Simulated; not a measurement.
## C$_{4}$H$_{7}$F$_{3}$: molecular dynamics (part 1 of 2)

System: C$_{4}$H$_{7}$F$_{3}$, SMILES CC(F)CC(F)F.
Method: UKS revPBE-d3bjatm/6-31G*.

The geometry comes from this level: PBE0-D4/def2-TZVP. Figures and captions count atoms from 1; the log counts them from 0 in places.

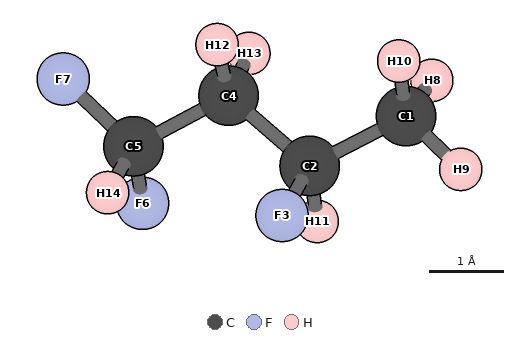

Figure 1. The input geometry (ball-and-stick view, seen at a tilt; atoms are numbered from 1 in the order of the input). Bond lengths as drawn: C–C 1.50 to 1.51 Å, C–F 1.36 to 1.40 Å and C–H 1.09 Å.

Input file:
```yaml
crystal:
  periodic: [false, false, false]
  atoms:
    - {symbol: C, position_ang: [-0.114663, -1.938028, -0.268554]}
    - {symbol: C, position_ang: [-0.059236, -0.617974, 0.454177]}
    - {symbol: F, position_ang: [1.045226, -0.623007, 1.308706]}
    - {symbol: C, position_ang: [0.078816, 0.566855, -0.475842]}
    - {symbol: C, position_ang: [0.089254, 1.883061, 0.252455]}
    - {symbol: F, position_ang: [-1.109757, 2.087750, 0.864798]}
    - {symbol: F, position_ang: [0.262997, 2.897768, -0.634405]}
    - {symbol: H, position_ang: [-1.005164, -1.987409, -0.898962]}
    - {symbol: H, position_ang: [-0.154566, -2.759325, 0.448138]}
    - {symbol: H, position_ang: [0.766950, -2.067873, -0.900303]}
    - {symbol: H, position_ang: [-0.939135, -0.491487, 1.093424]}
    - {symbol: H, position_ang: [1.009469, 0.478127, -1.043047]}
    - {symbol: H, position_ang: [-0.752557, 0.582830, -1.186107]}
    - {symbol: H, position_ang: [0.869567, 1.959412, 1.014421]}
basis:
  gaussian: {orbitals: "6-31G*"}
magnetization: {spin_polarized: true, initial_magnetization: 0}
hamiltonian: {xc: {name: revPBE}, dispersion: d3bjatm}
md: {timestep: 1 fs, n_steps: 20, ensemble: nvt_langevin, temperature: 1500, initial_velocities: maxwell_boltzmann, friction: 0.01, seed: 165}
```

Hardware: 4 threads of Arm Neoverse V2, 23 GiB of memory available, shared host.

Launched with:
```bash
dft run in.yaml --threads 4 --pin off --events-out ev --progress --plain --max-ram 11315MiB
```

Log:
```
Functional definition: revPBE
  name "revPBE"
  cite "Zhang & Yang, Phys. Rev. Lett. 80, 890 (1998) doi:10.1103/PhysRevLett.80.890"
  cite "Perdew, Burke & Ernzerhof, Phys. Rev. Lett. 77, 3865 (1996) doi:10.1103/PhysRevLett.77.3865"
  parameter kappa = 1.245
  parameter beta = 0.06672455060314922
  exchange = pbe_x(kappa = kappa, mu = beta*pi^2/3)
  correlation = pbe_c(beta = beta)
1356 factors; their error is unknown
mean field evaluation 1: about -12401.5798 eV, gradient 4.0e1 eV
mean field evaluation 2: about -12396.9690 eV, gradient 5.0e1 eV
mean field evaluation 4: about -12408.5962 eV, gradient 2.7e0 eV
mean field evaluation 8: about -12408.6212 eV, gradient 3.1e-2 eV
mean field evaluation 16: about -12408.5123 eV, gradient 6.1e-4 eV
mean field -12408.51228413 eV, -456.0044156502 hartree, gradient 2.7e-5 eV, S^2 0.000000; 0 other end points of the search recorded, 0 dependent functions left out
the calculation of the forces begins
reference -12408.51230881 eV, -456.0044165569 hartree; 29, 29 occupied and 90, 90 virtual orbitals, 1356 factors
md step     0: t =     0.00 fs  T =  1392.9 K  F+E_penalty+E_count = -12409.19821039 eV  E_kin = 2.520570 eV  (31 SCF iters)
these checks for a lower state are left out or cut short: starts, cluster_reference, orbital_swaps, neighbouring_geometries, increment
1356 factors; their error is unknown
mean field -12408.31522114 eV, -455.9971737187 hartree, gradient 7.1e-6 eV, S^2 0.000000; 0 other end points of the search recorded, 0 dependent functions left out
[... from here on the field's lines of each further geometry are left out, up to the last ...]
md step     1: t =     1.00 fs  T =  1199.4 K  F+E_penalty+E_count = -12409.00047433 eV  E_kin = 2.170557 eV  (32 SCF iters, 3 dispersion substeps)
md step     2: t =     2.00 fs  T =  1003.6 K  F+E_penalty+E_count = -12408.58653174 eV  E_kin = 1.816175 eV  (32 SCF iters, 3 dispersion substeps)
md step     3: t =     3.00 fs  T =   786.7 K  F+E_penalty+E_count = -12408.26543285 eV  E_kin = 1.423727 eV  (33 SCF iters, 3 dispersion substeps)
md step     4: t =     4.00 fs  T =   735.3 K  F+E_penalty+E_count = -12408.13456332 eV  E_kin = 1.330643 eV  (33 SCF iters, 3 dispersion substeps)
md step     5: t =     5.00 fs  T =   781.7 K  F+E_penalty+E_count = -12408.06482214 eV  E_kin = 1.414517 eV  (33 SCF iters, 3 dispersion substeps)
md step     6: t =     6.00 fs  T =   769.6 K  F+E_penalty+E_count = -12407.94596253 eV  E_kin = 1.392613 eV  (33 SCF iters, 3 dispersion substeps)
md step     7: t =     7.00 fs  T =   654.7 K  F+E_penalty+E_count = -12407.72710091 eV  E_kin = 1.184746 eV  (33 SCF iters, 3 dispersion substeps)
md step     8: t =     8.00 fs  T =   599.4 K  F+E_penalty+E_count = -12407.57197089 eV  E_kin = 1.084643 eV  (33 SCF iters, 3 dispersion substeps)
md step     9: t =     9.00 fs  T =   724.9 K  F+E_penalty+E_count = -12407.77144327 eV  E_kin = 1.311796 eV  (33 SCF iters, 3 dispersion substeps)
md step    10: t =    10.00 fs  T =   973.5 K  F+E_penalty+E_count = -12408.21021801 eV  E_kin = 1.761755 eV  (33 SCF iters, 3 dispersion substeps)
md step    11: t =    11.00 fs  T =  1173.2 K  F+E_penalty+E_count = -12408.47258556 eV  E_kin = 2.123097 eV  (33 SCF iters, 3 dispersion substeps)
md step    12: t =    12.00 fs  T =  1157.5 K  F+E_penalty+E_count = -12408.36448222 eV  E_kin = 2.094568 eV  (33 SCF iters, 3 dispersion substeps)
md step    13: t =    13.00 fs  T =  1034.0 K  F+E_penalty+E_count = -12408.14088310 eV  E_kin = 1.871166 eV  (32 SCF iters, 3 dispersion substeps)
md step    14: t =    14.00 fs  T =   972.2 K  F+E_penalty+E_count = -12408.10512271 eV  E_kin = 1.759265 eV  (33 SCF iters, 3 dispersion substeps)
md step    15: t =    15.00 fs  T =  1034.9 K  F+E_penalty+E_count = -12408.18623864 eV  E_kin = 1.872716 eV  (33 SCF iters, 3 dispersion substeps)
md step    16: t =    16.00 fs  T =  1031.0 K  F+E_penalty+E_count = -12408.20385793 eV  E_kin = 1.865693 eV  (33 SCF iters, 3 dispersion substeps)
md step    17: t =    17.00 fs  T =  1052.3 K  F+E_penalty+E_count = -12408.09327219 eV  E_kin = 1.904356 eV  (33 SCF iters, 3 dispersion substeps)
md step    18: t =    18.00 fs  T =   980.4 K  F+E_penalty+E_count = -12407.83878172 eV  E_kin = 1.774147 eV  (33 SCF iters, 3 dispersion substeps)
md step    19: t =    19.00 fs  T =   851.1 K  F+E_penalty+E_count = -12407.56987780 eV  E_kin = 1.540245 eV  (33 SCF iters, 3 dispersion substeps)
the calculation of the forces begins
reference -12406.86727158 eV, -455.9439625539 hartree; 29, 29 occupied and 90, 90 virtual orbitals, 1356 factors
1356 factors; their error is unknown
mean field evaluation 192: about -12406.8668 eV, gradient 3.2e-1 eV
mean field -12406.86724602 eV, -455.9439616146 hartree, gradient 3.1e-5 eV, S^2 0.000000; 1 other end points of the search recorded, 0 dependent functions left out
the calculation of the forces begins
reference -12406.86727158 eV, -455.9439625538 hartree; 29, 29 occupied and 90, 90 virtual orbitals, 1356 factors
md step    20: t =    20.00 fs  T =   832.8 K  F+E_penalty+E_count = -12407.54607667 eV  E_kin = 1.507137 eV  (34 SCF iters, 3 dispersion substeps)
```

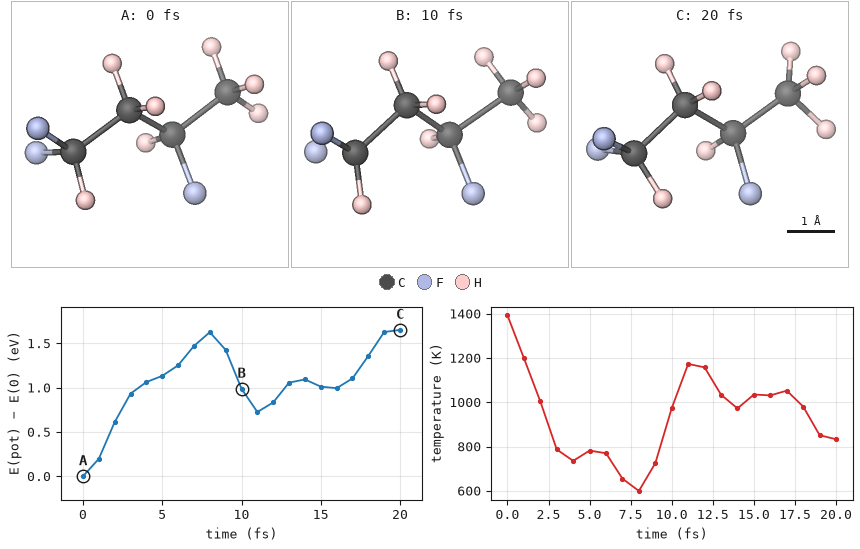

Figure 2. Frames of the molecular dynamics (ball-and-stick, seen at a tilt) above the curves, on which the letters mark them. The trajectory kept here has 21 frames over 20 fs. The temperature starts at 1393 K, ranges from 599 to 1393 K and averages 1008 K over the second half. The potential energy ends 1.652 eV above its first value. After an unweighted best fit of the last frame on the first, the root-mean-square displacement is 0.26 Å, and F7 has moved furthest (0.46 Å).

```
Total energy: -12407.54610223 eV, -455.9689091201 hartree
Atom 0 at    -0.051434    -1.935853    -0.225789 Å, force     4.135066    -3.696985    -0.047954 eV/Å
Atom 1 at    -0.022225    -0.626730     0.445856 Å, force     3.025003     2.778106    -3.570011 eV/Å
Atom 2 at     1.211369    -0.401222     1.183238 Å, force     0.477024    -1.026189    -0.577288 eV/Å
Atom 3 at    -0.087487     0.657915    -0.543556 Å, force     0.004938    -2.033211     0.485536 eV/Å
Atom 4 at     0.008738     1.883088     0.329394 Å, force     1.698509    -0.741293    -1.523357 eV/Å
Atom 5 at    -1.241418     1.961775     0.953848 Å, force     1.007667     1.227014    -0.157381 eV/Å
Atom 6 at     0.416714     2.991985    -0.562278 Å, force    -1.293006    -1.195308     2.111871 eV/Å
Atom 7 at    -0.893478    -2.466147    -0.656802 Å, force    -1.184437     0.547045     0.391125 eV/Å
Atom 8 at     0.447093    -2.688394     0.570371 Å, force    -1.206421     1.150031    -1.399674 eV/Å
Atom 9 at     0.725117    -2.071872    -1.119335 Å, force    -1.084113     0.947701     1.544673 eV/Å
Atom 10 at    -0.626309    -0.399932     1.202439 Å, force    -3.895419     0.100909     3.030726 eV/Å
Atom 11 at     0.676290     0.543578    -1.339080 Å, force     0.006233     0.290192     0.409981 eV/Å
Atom 12 at    -1.068299     0.628257    -0.994346 Å, force    -0.698917     0.067774    -0.609656 eV/Å
Atom 13 at     0.856567     1.597364     1.037115 Å, force    -0.992125     1.584214    -0.088590 eV/Å
Dipole moment:    -0.142778    -0.500866    -0.139334 e Å
```

Trajectory as extended XYZ (Å, eV, eV/Å), 15 of the 21 frames kept, from step=0 to step=20:
```
14
Properties=species:S:1:pos:R:3:forces:R:3 step=0 time_fs=0.0 energy=-12409.19821 temperature=1392.9
C    -0.1147   -1.9380   -0.2686   -0.0782  -0.1795  -0.1051
C    -0.0592   -0.6180    0.4542   -0.2317  -0.0292  -0.0008
F     1.0452   -0.6230    1.3087    0.6914   0.0134   0.5177
C     0.0788    0.5669   -0.4758    0.0007  -0.0453  -0.1415
C     0.0893    1.8831    0.2525    0.3444  -0.1075   0.1768
F    -1.1098    2.0878    0.8648   -0.9539   0.0206   0.5692
F     0.2630    2.8978   -0.6344    0.2443   0.7826  -0.7664
H    -1.0052   -1.9874   -0.8990   -0.2977  -0.0525  -0.2393
H    -0.1546   -2.7593    0.4481   -0.0041  -0.3039   0.2447
H     0.7670   -2.0679   -0.9003    0.2972  -0.0542  -0.2150
H    -0.9391   -0.4915    1.0934   -0.3811   0.0690   0.1428
H     1.0095    0.4781   -1.0430    0.2853  -0.0633  -0.2014
H    -0.7526    0.5828   -1.1861   -0.2490   0.0274  -0.2483
H     0.8696    1.9594    1.0144    0.3323  -0.0776   0.2667
14
Properties=species:S:1:pos:R:3:forces:R:3 step=1 time_fs=1.0 energy=-12409.00047 temperature=1199.4
C    -0.1047   -1.9514   -0.2655   -1.9130   1.8303  -0.5731
C    -0.0446   -0.5986    0.4458   -1.8929  -1.3225   0.8790
F     1.0510   -0.6195    1.2988    0.7213   0.2749   0.5941
C     0.0644    0.5684   -0.4778   -0.8297   0.3388  -0.9077
C     0.0963    1.8839    0.2437   -0.6672  -0.0551   0.6712
F    -1.1211    2.0819    0.8774   -0.4129  -0.0007   0.1634
F     0.2695    2.8932   -0.6307    0.1899   1.0376  -1.0409
H    -1.0723   -1.9484   -0.8405    0.7355  -0.2704  -0.0013
H    -0.1490   -2.7314    0.4385   -0.0168  -1.3599   1.2624
H     0.7452   -2.0668   -0.8877    1.0786  -0.2947  -1.1128
H    -0.9950   -0.5272    1.0884    0.9784   0.2107  -0.5141
H     0.9901    0.4717   -1.0308    0.5845  -0.0444  -0.5480
H    -0.7990    0.6001   -1.2202    0.7795  -0.0812   0.6918
H     0.8472    1.9887    1.0171    0.6650  -0.2633   0.4359
14
Properties=species:S:1:pos:R:3:forces:R:3 step=3 time_fs=3.0 energy=-12408.26543 temperature=786.7
C    -0.0908   -1.9709   -0.2650   -3.8116   3.1942   0.0578
C    -0.0265   -0.5648    0.4345   -3.2374  -3.6469   1.7072
F     1.0664   -0.6091    1.2826    0.6235   0.6993   0.5954
C     0.0354    0.5707   -0.4834   -0.6520   1.0366  -2.0818
C     0.1089    1.8848    0.2293   -2.0266  -0.0118   1.3792
F    -1.1450    2.0699    0.9008    0.4650  -0.0231  -0.4402
F     0.2827    2.8877   -0.6223    0.0325   1.5127  -1.6161
H    -1.1822   -1.8777   -0.7139    2.1320  -0.8106  -0.1661
H    -0.1351   -2.7320    0.4583    0.0736  -1.2799   1.3402
H     0.7367   -2.0784   -0.8918    1.2939  -0.4653  -1.8176
H    -1.0590   -0.5820    1.0690    2.1423   0.6212  -0.7992
H     0.9739    0.4527   -1.0350    0.2175   0.1029  -0.5558
H    -0.8658    0.6365   -1.2630    1.6922  -0.3042   1.5754
H     0.8231    2.0472    1.0084    1.0552  -0.6251   0.8214
14
Properties=species:S:1:pos:R:3:forces:R:3 step=4 time_fs=4.0 energy=-12408.13456 temperature=735.3
C    -0.0882   -1.9775   -0.2660   -3.1814   2.5512   0.6594
C    -0.0247   -0.5524    0.4334   -3.0713  -4.4511   1.6558
F     1.0746   -0.6020    1.2748    0.5084   0.8414   0.5762
C     0.0190    0.5707   -0.4863    0.3319   1.2101  -2.6184
C     0.1124    1.8834    0.2249   -2.0618   0.1731   1.9350
F    -1.1575    2.0629    0.9114    0.7663  -0.0233  -0.6574
F     0.2897    2.8877   -0.6176   -0.0604   1.5936  -1.7605
H    -1.2010   -1.8551   -0.6562    2.1717  -1.0185  -0.4829
H    -0.1296   -2.7551    0.4898    0.1878  -0.3047   0.4068
H     0.7535   -2.0896   -0.9150    0.3849  -0.3779  -1.2181
H    -1.0578   -0.6039    1.0470    2.0799   0.7979  -0.5456
H     0.9810    0.4410   -1.0534   -0.5096   0.2363  -0.1396
H    -0.8756    0.6480   -1.2712    1.6555  -0.3616   1.6363
H     0.8217    2.0731    1.0172    0.7980  -0.8664   0.5530
```

Cost: the run behind this (14 atoms in its input) took 50 s (wall time) on 4 threads of Arm Neoverse V2. The machine was shared with other jobs. The program was a development build.
